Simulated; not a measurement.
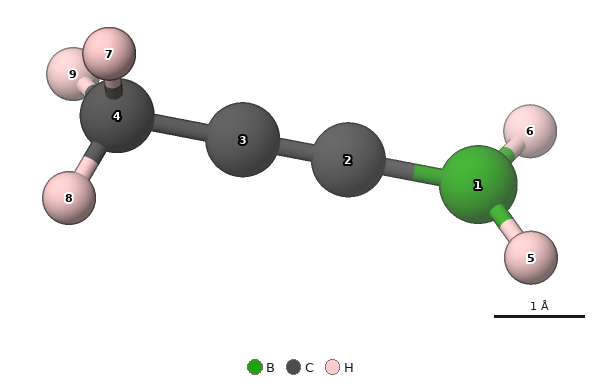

**Figure 1.** The structure as given in the input (ball-and-stick view, seen at a tilt; atoms are numbered from 1 in the order of the input).

Run report: C$_{3}$H$_{5}$B, single-point calculation

C$_{3}$H$_{5}$B, computed with RKS PBE-D4/def2-TZVPP.

The geometry comes from this level: PBE0-D4/def2-TZVP.

### Output
```
Functional definition: PBE
  name "PBE"
  cite "Perdew, Burke & Ernzerhof, Phys. Rev. Lett. 77, 3865 (1996) doi:10.1103/PhysRevLett.77.3865"
  parent pbe
  parameter kappa = 0.804
  parameter beta = 0.06672455060314922
  exchange = pbe_x(kappa = kappa, mu = beta*pi^2/3)
  correlation = pbe_c(beta = beta)
1004 factors; their error is unknown
mean field evaluation 1: about -3852.1932 eV, gradient 6.4e1 eV
mean field evaluation 2: about -3841.0231 eV, gradient 8.6e1 eV
mean field evaluation 4: about -3861.7846 eV, gradient 1.8e1 eV
mean field evaluation 8: about -3862.5753 eV, gradient 2.4e-1 eV
mean field evaluation 16: about -3862.5511 eV, gradient 5.2e-5 eV
mean field -3862.55106396 eV, -141.9461334695 hartree, gradient 5.2e-5 eV, S^2 0.000000; 0 other end points of the search recorded, 0 dependent functions left out
reference -3862.55110703 eV, -141.9461350521 hartree; 14, 14 occupied and 180, 180 virtual orbitals, 1004 factors
Total energy: -3862.67452294 eV, -141.9506705034 hartree
```

This output came from the following input.

### Input file
```yaml
crystal:
  periodic: [false, false, false]
  atoms:
    - {symbol: B, position_ang: [-0.079261, 2.058393, -1.040202]}
    - {symbol: C, position_ang: [-0.032508, 0.726481, -0.366322]}
    - {symbol: C, position_ang: [0.003664, -0.355925, 0.181417]}
    - {symbol: C, position_ang: [0.055098, -1.644353, 0.832121]}
    - {symbol: H, position_ang: [0.190777, 2.154445, -2.200674]}
    - {symbol: H, position_ang: [-0.386972, 3.033957, -0.421793]}
    - {symbol: H, position_ang: [1.088884, -1.876652, 1.104342]}
    - {symbol: H, position_ang: [-0.295251, -2.436614, 0.165813]}
    - {symbol: H, position_ang: [-0.544433, -1.659733, 1.745297]}
basis:
  gaussian: {orbitals: def2-TZVPP}
hamiltonian: {xc: pbe, dispersion: d4}
```

Command:
```bash
dft run in.yaml --threads 2 --pin off --events-out ev --progress --plain --max-ram 4352MiB
```

### Results in brief

- outcome: converged
- total energy: −3862.6745 eV
- mean-field energy: −3862.5511 eV
- dispersion energy: −0.1234 eV
- SCF solution under orbital rotations: stable
- hardware: 2 threads of Arm Neoverse V2, 23 GiB of memory available, shared host
- wall time: 1.6 s (CPU time 3 s)
- peak memory: 0.17 GiB
